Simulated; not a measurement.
# K_i (6-fold void) (0) in a 40-atom cell of KMgF3 (Pm-3m), part 2 of 2

Aim: the structure, spin and electronic states of K_i (6-fold void) in KMgF3 (Pm-3m) with charge 0. The model is a cell of 40 host atoms with 1 K put in.

Plane-wave PAW DFT, PBE; relaxation and single points of a defect supercell.

So far: Set-up; Relaxing the atoms, PBE.

### Step 3. Single point

Level of this step: plane-wave PAW DFT, PBE; single point of a neutral defect supercell on the structure relaxed with PBE.

This run also reports how far each state near the gap is spread, and the spin density at the nuclei.

The input, q0_M1.point/input.yaml:

```yaml
crystal:
  checkpoint: "../q0_M1.relax.run"
  host: checkpoint
basis:
  ecutwfc: 420
  xc_grid: 2
hamiltonian:
  xc: pbe
kpoints:
  mp_grid: { grid: [1, 1, 1] }
magnetization:
  spin_polarized: true
  initial_magnetization: 1
  spin_locking: { lock_magnetization: hard }
scf:
  occupations: { method: fixed }
  max_iter: 80
output:
  forces: true
  eigenvalues: true
  charged_corrections:
    epsilon: 2.07
    static_epsilon: 7.24
    defect_position: [0.25, 0.25, 1.0]
  eigenstates: { localisation: true }
  populations: true
  efg: {}
  band_densities: [{ bands: [v1, v1] }, { bands: [c1, c1] }]
  write_density: true
  write_potential: true
  volumetric_format: npy
  elf: true
checkpoint:
  read: "../q0_M1.relax.run"
  write: "../q0_M1.point.run"
  compress: false
  write_wavefunctions: false
  write_every: 100000
```

Run with:

```bash
$ dft run input.yaml --threads 2 --pin off --max-ram 3768MiB --backend cpu --events-out ev --progress --plain --runs-dir out
```

Numbers of over 12 decimals in the logs are rounded to 6 here.

The program printed:

```text
[...]
crystal.checkpoint: the structure is that of <dir>, a `relax` run, at its step 10: its result, under pbe at a charge of 0 e; 41 atoms read, 0 with a starting moment; crystal.structure_sha256 for this input is
[...]
Crystal: 41 atoms, lattice volume = 532.960 Å³
Basis set: ecut = 420 eV, 10395 PW (Γ), exchange–correlation on 120×120×120 points (8 copies of the dense FFT grid, shifted against one another)
Bands: 206, of which v1, the nominal top of the filled ones, is band 165 counted from 1 (164 counted from 0)
Symmetry: 1 space group operations
[...]
k-points: 1
[...]
Stability of the state it starts from, as read at its close in the collinear treatment: not read negative (Ritz values of 1 − χ₀K, real part plus size of imaginary part, from 1.1 to 1.6, by its mixing steps under no symmetry); [...]
Starting moments: Σ|m| = 1 μB on 41 of 41 sites; this step starts from the density that it was given
[...]
SCF iter   1: F=—  HF=-48690.317515 eV  |F-HF|=—  |Δ(HF+E_count)|=         —  Δρ=1.31e-6 (↑1.29e-6 ↓1.31e-6)  dr2=3.44e-8  dr2_m=4.27e-11  M=1.000 μB ∫|m|=1.016 μB  β_m=0.30  ethr=3.31e-11  ⟨swp⟩=3.5  Hψ=1017  notcnv=0
[...]
SCF iter   2: F=-48690.317515 eV  HF=-48690.317515 eV  |F-HF|=7.88e-9  |Δ(HF+E_count)|=   6.50e-9  Δρ=1.00e-6 (↑9.85e-7 ↓1.00e-6)  dr2=2.24e-8  dr2_m=2.42e-11  M=1.000 μB ∫|m|=1.016 μB  ethr=1.05e-11  ⟨swp⟩=6.0  Hψ=1747  notcnv=0
SCF 1 converged in 2 iterations: F = -48690.317515 eV  dr2 = 2.24e-8
[...]
SCF converged after 2 iterations
[...]
Magnetization: 1.0000 μB (165.0000 up, 164.0000 down)
Absolute magnetization: 1.0193 μB (∫|ρ↑−ρ↓|, with the PAW one-centre terms)
[...]
Per-site moments (μB) at R_I (Å): [(0.00434018, 0.981643), (0.00824227, 0.816000), (0.00326961, 0.864467), [... 38 left out ...]
Free energy (F): -48690.317515 eV
[...]
Internal energy: -48690.317515 eV  (E = F + TS)
E sigma→0 (E₀):  -48690.317515 eV
Fermi energy:    9.731465 (↑ 9.731465, ↓ 2.776079) eV
[...]
--- Forces (eV/Å), atoms counted from 1 ---
  atom   1  K      0.00006417    -0.00008270     0.00525181
  atom   2  Mg    -0.00056089    -0.00042524    -0.00178929
  atom   3  F      0.00043069    -0.00000918    -0.00133093
  [... 1 atom left out ...]
  atom   5  F     -0.00004083     0.00035819    -0.00145349
  atom   6  K      0.00008456     0.00030198     0.00057666
  [... 5 atoms left out ...]
  atom  12  Mg    -0.00088368     0.00038803    -0.00177422
  [... 2 atoms left out ...]
  atom  15  F     -0.00003631    -0.00048619    -0.00098141
  [... 6 atoms left out ...]
  atom  22  Mg     0.00050349    -0.00085520    -0.00197099
  atom  23  F     -0.00046702    -0.00006998    -0.00111434
  [... 8 atoms left out ...]
  atom  32  Mg     0.00078798     0.00075443    -0.00191233
  [... 8 atoms left out ...]
  atom  41  K     -0.00042182    -0.00060004    -0.00345765
  max |Σ_I F_I| component: 1.54e-4 eV/Å
--- PAW observables at the nuclei: V_zz in 10²¹ V/m², potentials from the cell's mean, atoms counted from 1 ---
  [... 2 lines on atoms farther from the defect left out ...]
  atom   2  Mg V_zz =    +0.261655   η = 0.7536   by run symmetry: allowed
            electrostatic potential = -1101.007735 V   contact ρ = 7795.968416 e/Å³   contact ρ_s (e/Å³): all electrons +0.916865, valence +0.915833
  atom   3  F  V_zz =    +5.447992   η = 0.3049   by run symmetry: allowed
[...]
atom   5  F  V_zz =    +5.447789   η = 0.3049   by run symmetry: allowed
[...]
atom   6  K  V_zz =    +2.241641   η = 0.0001   by run symmetry: allowed
[...]
atom  12  Mg V_zz =    +0.262139   η = 0.7514   by run symmetry: allowed
[...]
atom  15  F  V_zz =    +5.448515   η = 0.3050   by run symmetry: allowed
[...]
atom  22  Mg V_zz =    +0.261879   η = 0.7523   by run symmetry: allowed
[...]
atom  23  F  V_zz =    +5.448312   η = 0.3050   by run symmetry: allowed
[...]
atom  32  Mg V_zz =    +0.262421   η = 0.7498   by run symmetry: allowed
[...]
atom  41  K  V_zz =    +3.562371   η = 0.0000   by run symmetry: allowed
[...]
--- Band table (eV) ---
[...]
--- Löwdin populations: 41 sites ---
  site symbol       q [e]    m [muB]
     0      K      8.1861     0.0554
     1     Mg      8.3672     0.0323
     2      F      7.7769     0.0080
  [... 1 atom left out ...]
     4      F      7.7769     0.0080
     5      K      8.1898     0.0481
  [... 5 atoms left out ...]
    11     Mg      8.3672     0.0323
  [... 2 atoms left out ...]
    14      F      7.7769     0.0080
  [... 6 atoms left out ...]
    21     Mg      8.3672     0.0323
    22      F      7.7769     0.0080
  [... 8 atoms left out ...]
    31     Mg      8.3672     0.0323
  [... 8 atoms left out ...]
    40      K      8.1862     0.0555
  spilling = 0.004549 (of n_electrons = 329.000000)
--- Band densities, each state counted as filled ---
  window                                       electrons  max residual (eV)  cut levels
  bands: [v1, v1]                    1.000000 + 1.000000             1.9e-5           0
  bands: [c1, c1]                    1.000000 + 1.000000             1.0e-4           0
```

The job ended after 15 s (2 threads of Arm Neoverse V2, shared host; peak memory 0.85 GiB; 29 s of CPU time).

From eigenstates.tsv, first k-point; energies on the run's zero. The participation number counts the atoms that a state is spread over, of 41; bands count from 0.

| spin | band | energy (eV) | occupation | participation | largest share on | share |
| --- | --- | --- | --- | --- | --- | --- |
| down | 158 | 2.635 | 1.00 | 15.9 | F38 | 0.08 |
| down | 159 | 2.681 | 1.00 | 14.0 | F13 | 0.09 |
| down | 160 | 2.697 | 1.00 | 20.1 | F9 | 0.08 |
| down | 161 | 2.763 | 1.00 | 21.5 | F9 | 0.07 |
| down | 162 | 2.776 | 1.00 | 17.2 | F29 | 0.10 |
| down | 163 | 2.776 | 1.00 | 17.2 | F39 | 0.10 |
| down | 164 | 9.816 | 0.00 | 40.3 | F4 | 0.03 |
| down | 165 | 12.086 | 0.00 | 4.5 | K6 | 0.30 |
| down | 166 | 12.593 | 0.00 | 21.3 | F4 | 0.09 |
| down | 167 | 12.593 | 0.00 | 21.3 | F14 | 0.09 |
| down | 168 | 12.690 | 0.00 | 30.1 | K31 | 0.06 |
| up | 159 | 2.671 | 1.00 | 14.0 | F13 | 0.09 |
| up | 160 | 2.686 | 1.00 | 20.1 | F9 | 0.08 |
| up | 161 | 2.752 | 1.00 | 21.5 | F9 | 0.07 |
| up | 162 | 2.766 | 1.00 | 17.2 | F29 | 0.10 |
| up | 163 | 2.766 | 1.00 | 17.2 | F39 | 0.10 |
| up | 164 | 9.732 | 1.00 | 40.3 | F4 | 0.03 |
| up | 165 | 12.064 | 0.00 | 4.6 | K6 | 0.30 |
| up | 166 | 12.515 | 0.00 | 21.9 | F4 | 0.09 |
| up | 167 | 12.515 | 0.00 | 21.9 | F14 | 0.09 |
| up | 168 | 12.619 | 0.00 | 30.2 | K31 | 0.06 |
| up | 169 | 12.622 | 0.00 | 19.8 | K41 | 0.10 |

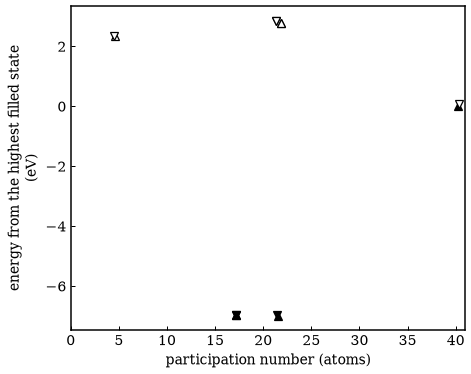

States next to the filling edge at the first k-point: energy against spread. Filled marks are occupied, open marks empty; triangles up and down are the spins.

Under PBE at the zone centre alone, the highest filled state is spin up, spread over 40 of 41 atoms, and the lowest empty one, 0.08 eV above it, is spin down, spread over 40 of 41 atoms.

Valence electrons by atom (Löwdin), nearest atoms first, with the excess over far atoms of the same element, which can also hold differences between inequivalent host sites (the log counts sites from 0):

```csv
atom,distance from the centre (Å),electrons,excess
K41,0.76,8.186,-0.031
K6,2.07,8.190,-0.028
F5,2.16,7.777,-0.004
F3,2.16,7.777,-0.004
F23,2.16,7.777,-0.004
F15,2.16,7.777,-0.004
Mg2,2.95,8.367,0.000
Mg22,2.95,8.367,0.000
```

The atoms' spheres hold 0.21 of the 1 μB, none over 0.02 μB.

Isotropic hyperfine couplings from the contact spin densities (Fermi contact term with core polarisation, no dipolar part), the largest:

```
atom  isotope  distance from the centre (Å)  contact spin density (e/Å³)  A (MHz)
 F14      19F                          3.22                        0.933    581.8
  F4      19F                          3.22                        0.933    581.8
 F34      19F                          3.23                        0.933    581.8
 F24      19F                          3.22                        0.933    581.8
 F30      19F                          5.96                        0.795    495.9
 F18      19F                          5.96                        0.795    495.8
 F38      19F                          5.96                        0.795    495.8
 F40      19F                          5.96                        0.795    495.8
 F25      19F                          4.55                        0.795    495.6
 F33      19F                          4.55                        0.795    495.5
```

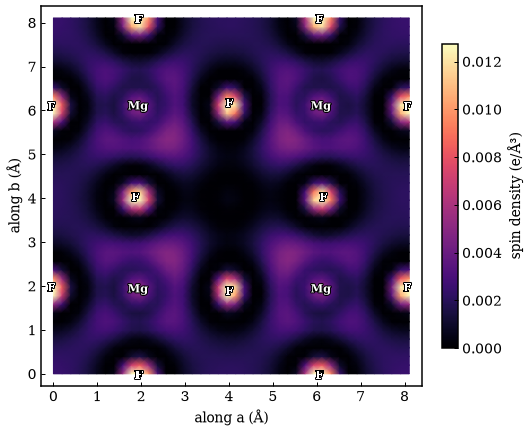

Spin density in the ab plane at fractional z = 0.000, through the centre, with atoms of Mg and F within 0.45 Å of it.

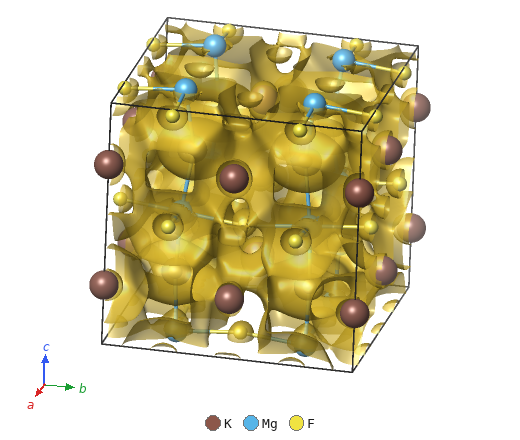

Surface of spin density = 0.002 e/Å³, which holds about 70 % of the integral of its size.

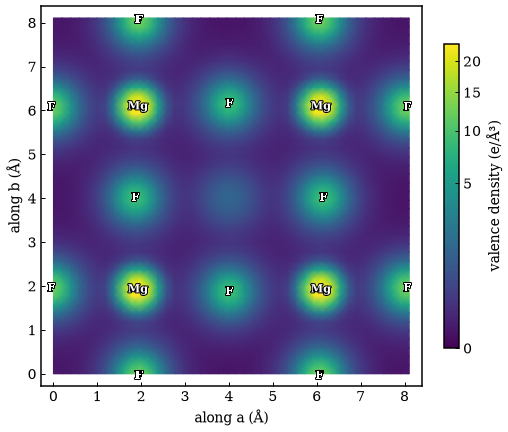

Valence density in the ab plane at fractional z = 0.000, through the centre, with atoms of Mg and F within 0.45 Å of it. It is the smooth field of the valence electrons, not physical close to the nuclei. The colour scale is stretched toward low values.

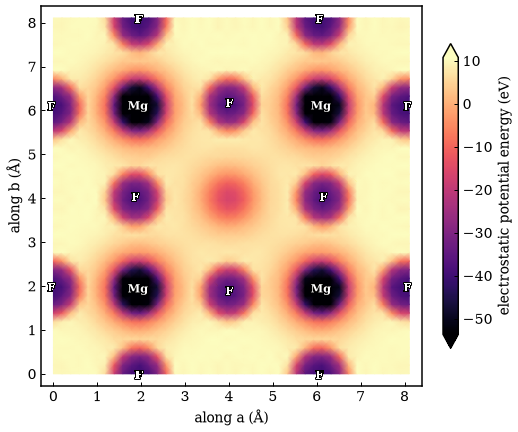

Electrostatic potential energy in the ab plane at fractional z = 0.000, through the centre, with atoms of Mg and F within 0.45 Å of it. With pseudopotentials it is smooth inside the atoms' cores, unlike the true potential.

### Step 4. Outcome

* charge: 0
* total moment: 1.00 μB, locked in the input
* energy gained in the first finished relaxation of this state as set up: 7.70 eV, from the start as set up
* largest displacement from the places given at the start: 1.17 Å
* neighbours of K41: F 2.38, F 2.38, F 2.38, F 2.38, K 2.45, F 2.82, F 2.82, F 2.82, F 2.82, K 2.83 Å
* highest filled state at the first k-point: spin up, spread over 40 of 41 atoms
* lowest empty state at the first k-point: 0.08 eV above it, spin down, spread over 40 of 41 atoms

In words: At charge 0 the cell relaxes by 7.70 eV from its start (a figure that depends in part on that start) in its first finished relaxation; after the last one (PBE) atoms stand up to 1.17 Å from the places given at the start; at the first k-point the highest filled state is spread over 40 of 41 atoms and the lowest empty one lies 0.08 eV above it. The energy fell by 7.701 eV from the randomly displaced start; against the sites as typed, K1 ends farthest off, by 1.17 Å, once the mean shift is taken out. K41 ends 0.76 Å from where it was put, so the defect's name tells the start alone. Atoms in the farther half of the cell moved by 0.11 Å (median): the host may distort by itself, the coarse k-points may move its atoms, or the cell is too small for the defect's strain, so these moves and energies may not be those of an isolated defect. Under PBE the spin or a carrier reads as spread out; as far as it is, those hyperfine couplings shrink as the cell grows and aren't those of a centre alone. Keep in mind: sampling at the zone centre alone can move energies of charged and open-shell states by tenths of an eV or more in cells of this size; the images are only 8.1 Å apart; PBE makes the gap too small and tends to spread out bound carriers.

[Logs are printed without paths, hosts, clocks, repeated set-up lines and the standing remarks that a program may print on its own settings, such as how far it seeks lower states.]

[Hosts, paths, dates, database ids (printed as entryN), source tags and the programs' standing remarks are cut or masked in the printed files.]

[A defect's name tells the site on which it was built; relaxed atoms can leave that site.]

[For some hosts the program warned that the k-mesh of the response run may be too coarse for force constants and the static dielectric constant; such warnings are not shown here.]
